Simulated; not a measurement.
# Ga2PN: the cost of one run

Program: an electronic-structure code. Level of theory: DFT PBE, scalar-relativistic, plane waves, PAW, unless a step names another level. These are calculated values, not measurements.

13 further runs of the same task are left out: 13 set aside as unsound or not needed.

**1. Plan**

Pauling electronegativities: Ga 1.81, P 2.19, N 3.04 (spread 1.23). The formula balances with common oxidation states: Ga +3, N -3, P -3. Tabulated atomic sizes suggest about 16 Å³/atom. 30 candidates were drawn, by swapping species into database cells of other compounds, at random by space group and Wyckoff sites, or by hand, as the table says:

| name | made from | space group no. | Wyckoff sites | atoms (primitive cell) | V (Å³/atom) |
| --- | --- | --- | --- | --- | --- |
| c01 | database cell of MnNiTe2 | 164 | Ga 2d; P 1a; N 1b | 4 | 14.8 |
| c02 | database cell of LiNbS2 | 194 | Ga 4f; P 2b; N 2a | 8 | 14.4 |
| c03 | database cell of CaIn2Au | 63 | Ga 8f; P 4c; N 4c | 8 | 16.8 |
| c04 | built by hand: CuPt-type ordered zincblende | 160 | Ga 3a, 3a; P 3a; N 3a | 4 | 16.1 |
| c05 | database cell of LiCoS2 | 11 | Ga 2e, 2e; P 2e; N 2e | 8 | 14.6 |
| c06 | database cell of TlBiS2 | 166 | Ga 6c; P 3a; N 3b | 4 | 16.2 |
| c07 | database cell of HoCuSe2 | 156 | Ga 1b, 1c; P 1b; N 1a | 4 | 16.4 |
| c08 | database cell of Cr2GaN | 194 | Ga 4f; P 2c; N 2a | 8 | 14.8 |
| c09 | database cell of VOF2 | 5 | Ga 4c; P 2a; N 2a | 4 | 20.4 |
| c10 | database cell of LiHfS2 | 160 | Ga 3a, 3a; P 3a; N 3a | 4 | 15.3 |
| c11 | database cell of Na2LiN | 191 | Ga 2c; P 1b; N 1a | 4 | 15.7 |
| c12 | database cell of ErCd2Cu | 63 | Ga 8g; P 4c; N 4c | 8 | 16.7 |
| c13 | database cell of Ga2SeS | 164 | Ga 2d, 2d; P 2d; N 2d | 8 | 18.5 |
| c14 | database cell of LiNdSe2 | 123 | Ga 1b, 1c; P 1d; N 1a | 4 | 17.9 |
| c15 | database cell of LuCuS2 | 156 | Ga 1a, 1b; P 1a; N 1c | 4 | 15.5 |
| c16 | database cell of Hg2SeS | 115 | Ga 2g; P 1b; N 1d | 4 | 17.7 |
| c17 | database cell of La2BiN | 129 | Ga 2a, 2c; P 2c; N 2c | 8 | 18.2 |
| c18 | built by hand: anti-chalcopyrite (anion-ordered zincblende) | 122 | Ga 8d; P 4a; N 4b | 8 | 16.1 |
| c19 | built by hand: CuAu-type ordered zincblende | 115 | Ga 2g; P 1a; N 1c | 4 | 16.1 |
| c20 | database cell of YAgSn2 | 123 | Ga 2e; P 1c; N 1a | 4 | 15.8 |
| c21 | built by hand: segregated (001) 2+2 GaP/GaN zincblende superlattice | 115 | Ga 2f, 1d, 1a; P 2g; N 2g | 8 | 16.1 |
| c22 | built by hand: wurtzite (0001) GaP/GaN superlattice | 156 | Ga 1b, 1a; P 1a; N 1b | 4 | 16.1 |
| c23 | database cell of InCuSe2 | 8 | Ga 2a, 2a; P 2a; N 2a | 4 | 18.0 |
| c24 | database cell of LiAgO2 | 47 | Ga 2r; P 1h; N 1a | 4 | 17.4 |
| c25 | database cell of InGaSe2 | 108 | Ga 8c; P 4b; N 4a | 8 | 18.0 |
| c26 | database cell of Ge2TeSe | 166 | Ga 6c; P 3b; N 3a | 4 | 16.4 |
| c27 | database cell of Nb2SnC | 194 | Ga 4f; P 2d; N 2a | 8 | 14.8 |
| c28 | database cell of NaCuO2 | 12 | Ga 4i; P 2a; N 2c | 4 | 14.9 |
| c29 | database cell of Al2CoRu | 123 | Ga 2g; P 1c; N 1d | 4 | 15.1 |
| c30 | database cell of ZrTi2O | 65 | Ga 4j; P 2a; N 2b | 4 | 18.3 |

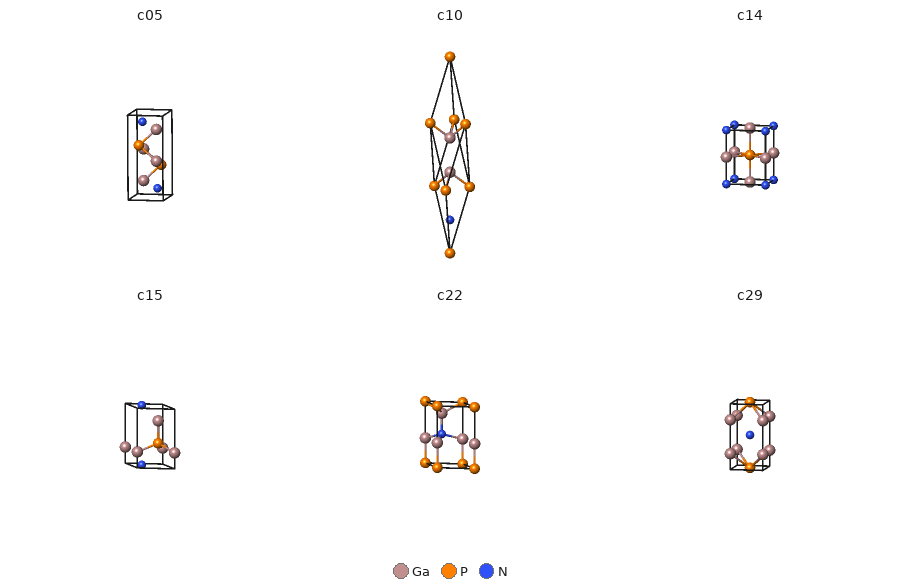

Some of the candidates, one cell each (gallium pink, phosphorus orange, nitrogen blue).

**2. Screening run of c16**

File input.yaml:

```yaml
crystal:
  lattice:
    - [3.69016237, 0.0, 0.0]
    - [0.0, 3.69016237, 0.0]
    - [0.0, 0.0, 5.21172905]
  atoms:
    - { symbol: Ga, position: [0.5, 0.0, 0.76217878] }
    - { symbol: Ga, position: [0.0, 0.5, 0.23782122] }
    - { symbol: P, position: [0.5, 0.5, 0.0] }
    - { symbol: "N", position: [0.0, 0.0, 0.5] }
basis:
  ecutwfc: 420
kpoints:
  mp_grid: { grid: [4, 4, 3] }
hamiltonian:
  xc: pbe
scf:
  occupations: { method: gaussian, width: 0.15 }
  lower_state_search: "off"
output:
  forces: true
  stress: true
  eigenvalues: true
relax:
  adjacent_minimum: "off"
  f_tol: 0.08
  max_steps: 16
  cell: { stress_tol: 0.8 }
```

On the command line:

```sh
> dft run input.yaml --threads 1 --pin off --max-ram 2560MiB --backend cpu --events-out ev --progress --plain --runs-dir out
```

**Question.** How long does this run take on 1 thread of Intel Xeon Platinum 8259CL at 2.50GHz (Skylake/Cascade Lake), shared host, and how much memory does it need?

About 12 s, with a peak of 0.41 GiB.
